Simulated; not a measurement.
# CSO: does the functional matter for S of holes?

CSO, monoclinic, space group Cm (No. 8), with a = 5.476 Å, b = 6.548 Å, c = 4.218 Å and β = 105.1°. The same cell, computed in the unnamed code with PBEsol and r²SCAN; rigid bands, constant relaxation time.

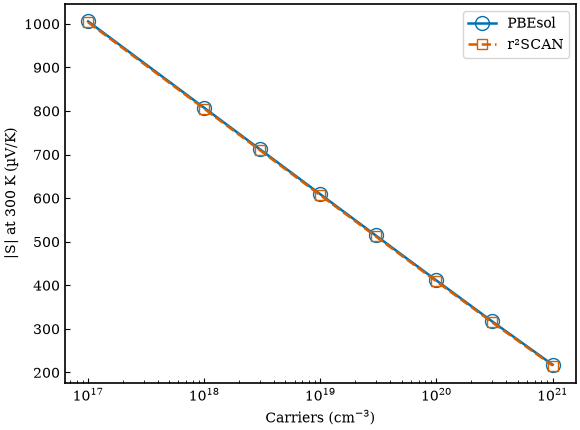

| functional | gap (eV) | |S| at 10²⁰ cm⁻³ (µV/K) |
| --- | --- | --- |
| PBEsol | 4.84 | 411 |
| r²SCAN | 5.30 | 409 |

The gap ranges from 4.84 to 5.30 eV, but |S| of holes at 10²⁰ cm⁻³ differs by only 2 µV/K: with one kind of carrier S depends on the shape of its own band edge, not on the gap. A crystal with so wide a gap can hardly be doped like this; the curves show what its bands alone would give. Whether CSO takes this structure at room conditions isn't tested here.

Measured cost of this study's runs, whether or not they are used above (unnamed code, CSO, 3 atoms), all on 2 threads of Intel Xeon Platinum 8488C (Sapphire Rapids), shared host:

| run | level | k-mesh | cutoff | dense mesh | runs | wall time |
| --- | --- | --- | --- | --- | --- | --- |
| SCF | PBEsol | 4×4×4 | 420 eV | – | 1 | 1.6 s |
| cell relaxation | PBEsol | 6×6×6 | 420 eV | – | 3 | 24 to 47 s each |
| SCF, dense-mesh levels and bands, from a saved state | PBEsol | 6×6×6 | 420 eV | 10×10×10 | 1 | 10 s |
| SCF and states at listed k-points, from a saved state | PBEsol | 6×6×6 | 420 eV | – | 3 | 3.9 to 10 s each |
| SCF | r2SCAN | 6×6×6 | 500 eV | – | 1 | 6.2 s |
| SCF, dense-mesh levels and bands, from a saved state | r2SCAN | 6×6×6 | 500 eV | 10×10×10 | 1 | 19 s |
| SCF and states at listed k-points, from a saved state | r2SCAN | 6×6×6 | 500 eV | – | 3 | 8.6 to 19 s each |
